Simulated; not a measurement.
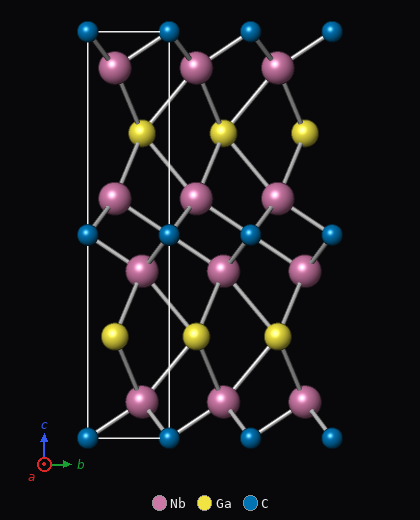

Projection along an edge of the hexagonal mesh, stacking direction c upwards. Every atom sits on one of the three columns of the mesh; call them A, B, C in the order in which they first turn up. The sequence starts with the first layer at or above the cell's origin.

The compound is Nb2GaC (space group P6_3/mmc, No. 194), taken as the end point of a relaxation with DFT PBE, scalar-relativistic, plane waves, PAW.

**Give the sequence of layers in one repeat, with element and column.**

C(A) – Nb(B) – Ga(C) – Nb(B) – C(A) – Nb(C) – Ga(B) – Nb(C) (eight layers in 13.61 Å).

Cost: the PBE cell relaxation behind this took 1.9 min (wall time) on one thread of Intel Xeon Platinum 8488C (Sapphire Rapids). Shared host; development build.
